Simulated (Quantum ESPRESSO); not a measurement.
# Bands by layer and vacuum level of bilayer T-MgBr2, part 6 of 6

Wanted: the bands by layer, the work function or ionisation potential, and valence spectra of bilayer T-MgBr2.

Quantum ESPRESSO 7.5; DFT, PBEsol, plane waves, ultrasoft GBRV pseudopotentials, scalar-relativistic (the session's first sound run).

So far. Step 2 (The crystal that the slab is cut from): At this level the gap is 4.12 eV on the k-mesh of the self-consistent run, which can miss the band edges.

## (9) With spin–orbit coupling

Level of this step: DFT, PBEsol, plane waves, norm-conserving PseudoDojo pseudopotentials, with spin-orbit coupling (Quantum ESPRESSO).

The bands are solved at chosen points on the fixed potential.

bands.in

```
&control
  calculation = 'bands'
  prefix = 'pes'
  outdir = './tmp'
  pseudo_dir = './pp'
  verbosity = 'high'
/
&system
  ibrav = 0
  nat = 6
  ntyp = 2
  ecutwfc = 84.0
  ecutrho = 336.0
  occupations = 'smearing'
  nbnd = 68
  smearing = 'fd'
  degauss = 0.00147
  noncolin = .true.
  lspinorb = .true.
/
&electrons
  conv_thr = 3.6e-08
  mixing_beta = 0.3
  electron_maxstep = 120
  mixing_mode = 'local-TF'
  diago_full_acc = .true.
/
ATOMIC_SPECIES
Br 79.9040 Br.upf
Mg 24.3050 Mg.upf
CELL_PARAMETERS angstrom
 3.810000230 0.000000000 0.000000000
 -1.905000110 3.299555450 0.000000000
 0.000000000 0.000000000 24.390002210
ATOMIC_POSITIONS crystal
Br 0.333333330 0.666666670 0.689750340
Mg 0.000000000 0.000000000 0.628166870
Br 0.666666670 0.333333330 0.566733790
Br 0.333333330 0.666666670 0.433266210
Mg 0.000000000 0.000000000 0.371833130
Br 0.666666670 0.333333330 0.310249660
K_POINTS crystal
61
 0.33333333 0.33333333 0.00000000 1
 0.31666667 0.31666667 0.00000000 1
 0.30000000 0.30000000 0.00000000 1
 0.28333333 0.28333333 0.00000000 1
 0.26666667 0.26666667 0.00000000 1
 0.25000000 0.25000000 0.00000000 1
 ! [... 53 more points ...]
 0.34166667 0.31666667 0.00000000 1
 0.33333333 0.33333333 0.00000000 1
```

Command:

```sh
> OMP_NUM_THREADS=1 mpirun -n 4 pw.x -nk 4 -in bands.in > bands.out
```

The log of the run:

```text
[banner, memory and clock lines left out]
Program PWSCF v.7.5 starts

          URL

     Atomic positions and unit cell read from directory:
     ./tmp/pes.save/

     Message from routine setup:
     using ibrav=0 with symmetry is DISCOURAGED, use correct ibrav instead

     G-vector sticks info

     bravais-lattice index     =            0
     lattice parameter (alat)  =       7.1999  a.u.
     unit-cell volume          =    2069.1352 (a.u.)^3
     number of atoms/cell      =            6
     number of atomic types    =            2
     number of electrons       =        48.00
     number of Kohn-Sham states=           68
     kinetic-energy cutoff     =      84.0000  Ry
     charge density cutoff     =     336.0000  Ry
     Exchange-correlation= PBESOL
                           (   1   4  10   8   0   0   0)
     Non magnetic calculation with spin-orbit

     celldm(1)=   7.199857  celldm(2)=   0.000000  celldm(3)=   0.000000
     celldm(4)=   0.000000  celldm(5)=   0.000000  celldm(6)=   0.000000

     crystal axes: (cart. coord. in units of alat)
               a(1) = (   1.000000   0.000000   0.000000 )
               a(2) = (  -0.500000   0.866025   0.000000 )
               a(3) = (   0.000000   0.000000   6.401575 )

     reciprocal axes: (cart. coord. in units 2 pi/alat)
               b(1) = (  1.000000  0.577351 -0.000000 )
               b(2) = (  0.000000  1.154701  0.000000 )
               b(3) = (  0.000000 -0.000000  0.156212 )

     PseudoPot. # 1 for Br read from file:
     ./pp/Br.upf
     Pseudo is Norm-conserving + core correction, Zval =  7.0
     Generated using ONCVPSP code by D. R. Hamann
     Using radial grid of 1110 points, 10 beta functions with:
                l(1) =   0
                l(2) =   0
                l(3) =   1
                l(4) =   1
                l(5) =   1
                l(6) =   1
                l(7) =   2
                l(8) =   2
                l(9) =   2
               l(10) =   2

     PseudoPot. # 2 for Mg read from file:
     ./pp/Mg.upf
     Pseudo is Norm-conserving, Zval = 10.0
     Generated using ONCVPSP code by D. R. Hamann
     Using radial grid of 1510 points,  6 beta functions with:
                l(1) =   0
                l(2) =   0
                l(3) =   1
                l(4) =   1
                l(5) =   1
                l(6) =   1

     atomic species   valence    mass     pseudopotential
     Br                7.00    79.90400     Br( 1.00)
     Mg               10.00    24.30500     Mg( 1.00)

     12 Sym. Ops., with inversion, found

                                    s                        frac. trans.

      isym =  1     identity

 cryst.   s( 1) = (     1          0          0      )
                  (     0          1          0      )
                  (     0          0          1      )

 cart.    s( 1) = (  1.0000000  0.0000000  0.0000000 )
                  (  0.0000000  1.0000000  0.0000000 )
                  (  0.0000000  0.0000000  1.0000000 )

      isym =  2     180 deg rotation - cart. axis [1,0,0]

 cryst.   s( 2) = (     1          0          0      )
                  (    -1         -1          0      )
                  (     0          0         -1      )

 cart.    s( 2) = (  1.0000000 -0.0000000  0.0000000 )
                  (  0.0000000 -1.0000000  0.0000000 )
                  (  0.0000000  0.0000000 -1.0000000 )

      isym =  3     120 deg rotation - cryst. axis [0,0,1]

 cryst.   s( 3) = (     0          1          0      )
                  (    -1         -1          0      )
                  (     0          0          1      )

 cart.    s( 3) = ( -0.5000000 -0.8660258  0.0000000 )
                  (  0.8660250 -0.5000000  0.0000000 )
                  (  0.0000000  0.0000000  1.0000000 )

      isym =  4     120 deg rotation - cryst. axis [0,0,-1]

 cryst.   s( 4) = (    -1         -1          0      )
                  (     1          0          0      )
                  (     0          0          1      )

 cart.    s( 4) = ( -0.5000000  0.8660258  0.0000000 )
                  ( -0.8660250 -0.5000000  0.0000000 )
                  (  0.0000000  0.0000000  1.0000000 )

      isym =  5     180 deg rotation - cryst. axis [0,1,0]

 cryst.   s( 5) = (    -1         -1          0      )
[...]
cart.    s( 5) = ( -0.5000000 -0.8660258  0.0000000 )
[...]
isym =  6     180 deg rotation - cryst. axis [1,1,0]

 cryst.   s( 6) = (     0          1          0      )
[...]
cart.    s( 6) = ( -0.5000000  0.8660258  0.0000000 )
[...]
isym =  7     inversion

 cryst.   s( 7) = (    -1          0          0      )
[...]
cart.    s( 7) = ( -1.0000000 -0.0000000  0.0000000 )
[...]
isym =  8     inv. 180 deg rotation - cart. axis [1,0,0]

 cryst.   s( 8) = (    -1          0          0      )
[...]
cart.    s( 8) = ( -1.0000000  0.0000000  0.0000000 )
[...]
isym =  9     inv. 120 deg rotation - cryst. axis [0,0,1]

 cryst.   s( 9) = (     0         -1          0      )
[...]
cart.    s( 9) = (  0.5000000  0.8660258  0.0000000 )
[...]
isym = 10     inv. 120 deg rotation - cryst. axis [0,0,-1]

 cryst.   s(10) = (     1          1          0      )
[...]
cart.    s(10) = (  0.5000000 -0.8660258  0.0000000 )
[...]
isym = 11     inv. 180 deg rotation - cryst. axis [0,1,0]

 cryst.   s(11) = (     1          1          0      )
                  (     0         -1          0      )
                  (     0          0          1      )

 cart.    s(11) = (  0.5000000  0.8660258  0.0000000 )
                  (  0.8660250 -0.5000000  0.0000000 )
                  (  0.0000000  0.0000000  1.0000000 )

      isym = 12     inv. 180 deg rotation - cryst. axis [1,1,0]

 cryst.   s(12) = (     0         -1          0      )
                  (    -1          0          0      )
                  (     0          0          1      )

 cart.    s(12) = (  0.5000000 -0.8660258  0.0000000 )
                  ( -0.8660250 -0.5000000  0.0000000 )
                  (  0.0000000  0.0000000  1.0000000 )

   Cartesian axes

     site n.     atom                  positions (alat units)
         1        Br     tau(   1) = (  -0.0000000   0.5773500   4.4154885  )
         2        Mg     tau(   2) = (   0.0000000   0.0000000   4.0212573  )
         3        Br     tau(   3) = (   0.5000000   0.2886750   3.6279889  )
         4        Br     tau(   4) = (  -0.0000000   0.5773500   2.7735861  )
[...]
k(   11) = (   0.1666667   0.2886753   0.0000000), wk =   0.0163934
        k(   12) = (   0.1500000   0.2598077   0.0000000), wk =   0.0163934
        k(   13) = (   0.1333333   0.2309402   0.0000000), wk =   0.0163934
        k(   14) = (   0.1166667   0.2020727   0.0000000), wk =   0.0163934
        k(   15) = (   0.1000000   0.1732052   0.0000000), wk =   0.0163934
        k(   16) = (   0.0833333   0.1443376   0.0000000), wk =   0.0163934
[...]
cryst. coord.
[...]
k(   54) = (   0.3916667   0.2166667   0.0000000), wk =   0.0163934
        k(   55) = (   0.3833333   0.2333333   0.0000000), wk =   0.0163934
        k(   56) = (   0.3750000   0.2500000   0.0000000), wk =   0.0163934
        k(   57) = (   0.3666667   0.2666667   0.0000000), wk =   0.0163934
        k(   58) = (   0.3583333   0.2833333   0.0000000), wk =   0.0163934
        k(   59) = (   0.3500000   0.3000000   0.0000000), wk =   0.0163934
        k(   60) = (   0.3416667   0.3166667   0.0000000), wk =   0.0163934
        k(   61) = (   0.3333333   0.3333333   0.0000000), wk =   0.0163934

     Dense  grid:   215021 G-vectors     FFT dimensions: (  45,  45, 270)

     Dynamical RAM for                 wfc:      55.82 MB

     Dynamical RAM for     wfc (w. buffer):      55.82 MB

     Dynamical RAM for           str. fact:       6.56 MB

     Dynamical RAM for           local pot:       0.00 MB

     Dynamical RAM for          nlocal pot:      67.32 MB

     Dynamical RAM for                qrad:       7.71 MB

     Dynamical RAM for          rho,v,vnew:      89.43 MB

     Dynamical RAM for           G-vectors:      13.94 MB

     Dynamical RAM for          h,s,v(r/c):       0.85 MB

     Dynamical RAM for          <psi|beta>:       0.34 MB

     Dynamical RAM for                 psi:     111.65 MB

     Dynamical RAM for                hpsi:     111.65 MB

     Dynamical RAM for      wfcinit/wfcrot:      83.84 MB

     The potential is recalculated from file :
     ./tmp/pes.save/charge-density

     Starting wfcs are   52 randomized atomic wfcs +   16 random wfcs

     Band Structure Calculation
     Davidson diagonalization with overlap

     Computing kpt #:     1  of    16 on this pool
     c_bands:  1 eigenvalues not converged

     Computing kpt #:     2  of    16 on this pool

     Computing kpt #:     3  of    16 on this pool

     Computing kpt #:     4  of    16 on this pool

     Computing kpt #:     5  of    16 on this pool

     Computing kpt #:     6  of    16 on this pool

     Computing kpt #:     7  of    16 on this pool
     c_bands:  2 eigenvalues not converged

     Computing kpt #:     8  of    16 on this pool
     c_bands:  1 eigenvalues not converged

     Computing kpt #:     9  of    16 on this pool

     Computing kpt #:    10  of    16 on this pool

     Computing kpt #:    11  of    16 on this pool

     Computing kpt #:    12  of    16 on this pool

     Computing kpt #:    13  of    16 on this pool

     Computing kpt #:    14  of    16 on this pool

     Computing kpt #:    15  of    16 on this pool

     Computing kpt #:    16  of    16 on this pool
     c_bands:  1 eigenvalues not converged

     ethr =  7.50E-11,  avg # of iterations = 65.5

     End of band structure calculation

          k = 0.3333 0.5774 0.0000 ( 26850 PWs)   bands (ev):

   -76.0499 -76.0499 -76.0499 -76.0499 -43.1853 -43.1853 -43.1853 -43.1853
   -42.8977 -42.8977 -42.8977 -42.8977 -42.8971 -42.8971 -42.8971 -42.8971
   -15.1825 -15.1825 -15.1823 -15.1823 -15.1575 -15.1575 -15.1573 -15.1573
    -5.2961  -5.2961  -5.2009  -5.2009  -4.9055  -4.9055  -4.7257  -4.7257
    -4.7154  -4.7154  -4.5173  -4.5173  -4.1203  -4.1203  -3.9706  -3.9706
    -3.0842  -3.0842  -3.0114  -3.0114  -2.7946  -2.7946  -2.6983  -2.6983
     3.9436   3.9436   4.3932   4.3932   5.5300   5.5300   5.5565   5.5565
     6.1735   6.1735   6.2299   6.2299   6.9326   6.9326   7.4868   7.4868
     7.6776   7.6776   7.7315   7.7315

          k = 0.3167 0.5485 0.0000 ( 26864 PWs)   bands (ev):

   -76.0499 -76.0499 -76.0499 -76.0499 -43.1853 -43.1853 -43.1853 -43.1853
   -42.8977 -42.8977 -42.8977 -42.8977 -42.8971 -42.8971 -42.8971 -42.8971
   -15.1966 -15.1966 -15.1874 -15.1874 -15.1525 -15.1525 -15.1513 -15.1513
    -5.3069  -5.3069  -5.2292  -5.2292  -4.8975  -4.8975  -4.7335  -4.7335
    -4.6837  -4.6837  -4.5066  -4.5066  -4.0912  -4.0912  -3.9422  -3.9422
    -3.1218  -3.1218  -2.9763  -2.9763  -2.8047  -2.8047  -2.6882  -2.6882
     3.9483   3.9483   4.3776   4.3776   5.4969   5.4969   5.5890   5.5890
     6.1523   6.1523   6.2277   6.2277   6.8841   6.8841   7.4315   7.4315
     7.5979   7.5979   7.6921   7.6921

          k = 0.3000 0.5196 0.0000 ( 26866 PWs)   bands (ev):

[...]
7.4439   7.4439   7.5740   7.5740

          k = 0.2833 0.4907 0.0000 ( 26848 PWs)   bands (ev):

[...]
7.3016   7.3016   7.4134   7.4134

          k = 0.2667 0.4619 0.0000 ( 26850 PWs)   bands (ev):

[...]
7.2395   7.2395   7.2612   7.2612

          k = 0.2500 0.4330 0.0000 ( 26829 PWs)   bands (ev):

[...]
7.1254   7.1254   7.2284   7.2284

          k = 0.2333 0.4041 0.0000 ( 26853 PWs)   bands (ev):

[...]
7.0014   7.0014   7.1557   7.1557

          k = 0.2167 0.3753 0.0000 ( 26909 PWs)   bands (ev):

[...]
6.8134   6.8134   6.9789   6.9789

          k = 0.2000 0.3464 0.0000 ( 26897 PWs)   bands (ev):

[...]
6.5665   6.5665   6.8286   6.8286

          k = 0.1833 0.3175 0.0000 ( 26917 PWs)   bands (ev):

[...]
6.3235   6.3235   6.7087   6.7087

          k = 0.1667 0.2887 0.0000 ( 26925 PWs)   bands (ev):

[...]
6.2571   6.2571   6.6337   6.6337

          k = 0.1500 0.2598 0.0000 ( 26949 PWs)   bands (ev):

[...]
6.2576   6.2576   6.5694   6.5694

          k = 0.1333 0.2309 0.0000 ( 26943 PWs)   bands (ev):

[...]
6.2193   6.2193   6.5878   6.5878

          k = 0.1167 0.2021 0.0000 ( 26971 PWs)   bands (ev):

[...]
6.1606   6.1606   6.6781   6.6781

          k = 0.1000 0.1732 0.0000 ( 26979 PWs)   bands (ev):

[...]
6.1328   6.1328   6.7987   6.7987

          k = 0.0833 0.1443 0.0000 ( 26973 PWs)   bands (ev):

[...]
6.1628   6.1628   6.8487   6.8487

[...]
6.9177   6.9177   7.2015   7.2015

          k = 0.4500 0.3753 0.0000 ( 26854 PWs)   bands (ev):

[...]
6.8609   6.8609   7.1058   7.1058

          k = 0.4417 0.3897 0.0000 ( 26854 PWs)   bands (ev):

[...]
6.8270   6.8270   7.0396   7.0396

          k = 0.4333 0.4041 0.0000 ( 26854 PWs)   bands (ev):

[...]
6.7670   6.7670   7.0202   7.0202

          k = 0.4250 0.4186 0.0000 ( 26854 PWs)   bands (ev):

[...]
6.7529   6.7529   7.0337   7.0337

          k = 0.4167 0.4330 0.0000 ( 26862 PWs)   bands (ev):

[...]
6.8086   6.8086   7.0651   7.0651

          k = 0.4083 0.4474 0.0000 ( 26866 PWs)   bands (ev):

[...]
6.9018   6.9018   7.1092   7.1092

          k = 0.4000 0.4619 0.0000 ( 26852 PWs)   bands (ev):

[...]
-5.4788  -5.4788  -5.4753  -5.4753  -5.0221  -5.0221  -4.8439  -4.8439
    -4.2587  -4.2587  -4.2006  -4.2006  -3.7429  -3.7429  -3.6789  -3.6789
    -3.1647  -3.1647  -2.9270  -2.9270  -2.7936  -2.7936  -2.6541  -2.6541
     3.8770   3.8770   4.0245   4.0245   5.2565   5.2565   5.5560   5.5560
     5.7634   5.7634   5.8624   5.8624   6.3950   6.3950   6.6229   6.6229
     7.0176   7.0176   7.1654   7.1654

          k = 0.3917 0.4763 0.0000 ( 26848 PWs)   bands (ev):

   -76.0499 -76.0499 -76.0499 -76.0499 -43.1853 -43.1853 -43.1853 -43.1853
   -42.8978 -42.8978 -42.8978 -42.8978 -42.8969 -42.8969 -42.8969 -42.8969
   -15.2425 -15.2425 -15.2229 -15.2229 -15.1478 -15.1478 -15.1380 -15.1380
[... further rows ...]
```

It took 16 min on 4 MPI ranks of Intel Xeon Platinum 8375C at 2.90GHz (Ice Lake), shared host; 65 min of CPU time.

Numbers from this step:

* gap on the path: 4.453 eV
* least direct gap on the path: 4.453 eV
* valence top on path: -1.00e-4 eV

The electronic bands at the labelled points (eV, zero at the valence-band maximum; v1 is the highest filled band, c1 the lowest empty one):

```
point     v4     v3     v2     v1
    K  -0.75  -0.75  -0.66  -0.66
    Γ  -0.04  -0.04   0.00   0.00
    M  -0.57  -0.57  -0.51  -0.51
    K  -0.75  -0.75  -0.66  -0.66
```

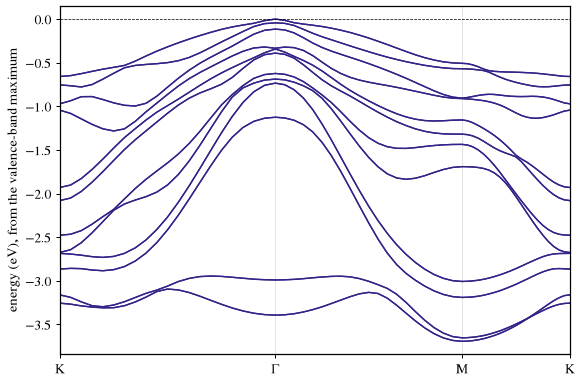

Electronic bands along the path.

## (10) Results

```
ionisation potential          : 7.33 eV
electron affinity (Kohn–Sham) : 2.70 eV
```

**Reading.** The valence top of bilayer T-MgBr2 lies 7.33 eV below the vacuum and the lowest empty level 2.70 eV without spin–orbit coupling (7.15 and 2.70 eV with it). The gap on the path is direct at Γ. The scalar-relativistic gap is 0.52 eV wider than in the crystal as given, the usual direction, since the bands that disperse along the stacking narrow in few sheets; relaxation of the sheet may add to it. The in-plane lattice is the parent's, not this functional's own, and band edges are sensitive to such strain. The affinity uses the Kohn–Sham gap, which is too small, so the true affinity is lower and the true ionisation potential usually higher.

[Logs are printed without paths, hosts, clocks, repeated set-up lines and the standing remarks that a program may print on its own settings, such as how far it seeks lower states.]

[Hosts, paths, dates, database ids (printed as entryN), source tags and the programs' standing remarks are cut or masked in the printed files.]

[Maps of the electrostatic potential energy from the unnamed code leave out the sawtooth potential of an applied field or a dipole correction, so their vacuum need not be flat; work functions include it.]
